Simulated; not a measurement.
# Magnetic couplings in Tl₂NiF₄

Tl₂NiF₄ in the tetragonal space group I4/mmm; a = 4.052 Å and c = 13.887 Å. The couplings belong to the antiferromagnetic state, computed with PBEsol+U (a plane-wave cutoff of 420 eV and 8 × 8 × 4 k-points for the magnetic cell of 14 atoms), with U = 6 eV on Ni d; the moments are 1.72 μB on Ni, counted near the atoms alone. They come from small turns of the moments, whose directions were held while everything else could respond. Energies follow E = −Σ J(ij) e(i)·e(j) over all i ≠ j (each pair enters twice) with unit vectors e; J > 0 favours parallel moments.

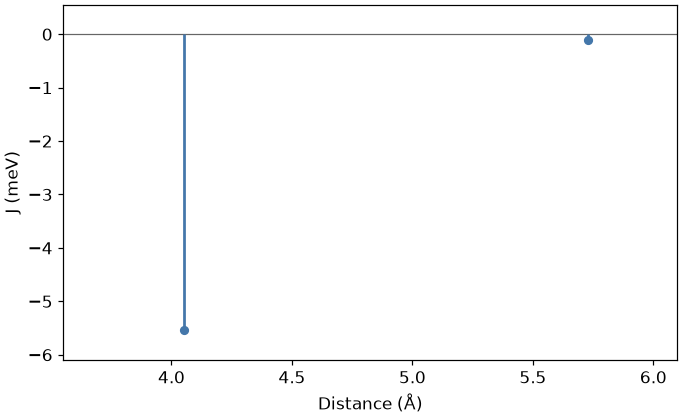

The couplings that matter, and how the neighbours point in this state:

```
distance (Å)  parallel neighbours  antiparallel neighbours  J (meV)
        4.05                    0                        4    −5.54
        5.73                    4                        0    −0.12
```

**What is the strongest coupling?** The strongest coupling, −5.54 meV, joins Ni–Ni pairs 4.05 Å apart (4 neighbours) and favours antiparallel moments.

**Add up the couplings of one atom, with a plus sign for parallel and a minus sign for antiparallel neighbours. Which ordering temperature does mean-field theory give?** The sum is 21.7 meV. Mean-field theory for classical spins gives T = 2 × 21.7 meV / (3 k_B) = 168 K. But these couplings join the atoms only into layers, and an isotropic model of layers alone has no transition above 0 K; weak couplings between them and anisotropy decide the real one.

As a check, the couplings were set against total energies of other collinear orders: the costlier of the two lies 45.3 meV a magnetic atom above this state in self-consistent runs, and 44.3 meV by the couplings. This is the order of the calculation; it isn't set against experiment here. The cell is a computed one from the Materials Project, not a measured one.

What the underlying runs cost (PBEsol+U, spin-polarised, Tl2NiF4, cutoff 420 eV), all on 4 threads of Intel Xeon Platinum 8488C (Sapphire Rapids), shared host:

| run | atoms | k-mesh | wall time |
| --- | --- | --- | --- |
| SCF | 7 | 8×8×8 | 20 s |
| SCF | 14 | 8×4×8 | 24 s |
| SCF, exchange couplings and bands, from a saved state | 14 | 8×8×4 | 18 min |

Each time is that of one step. Some steps read the files of earlier runs, which need not all be listed here.
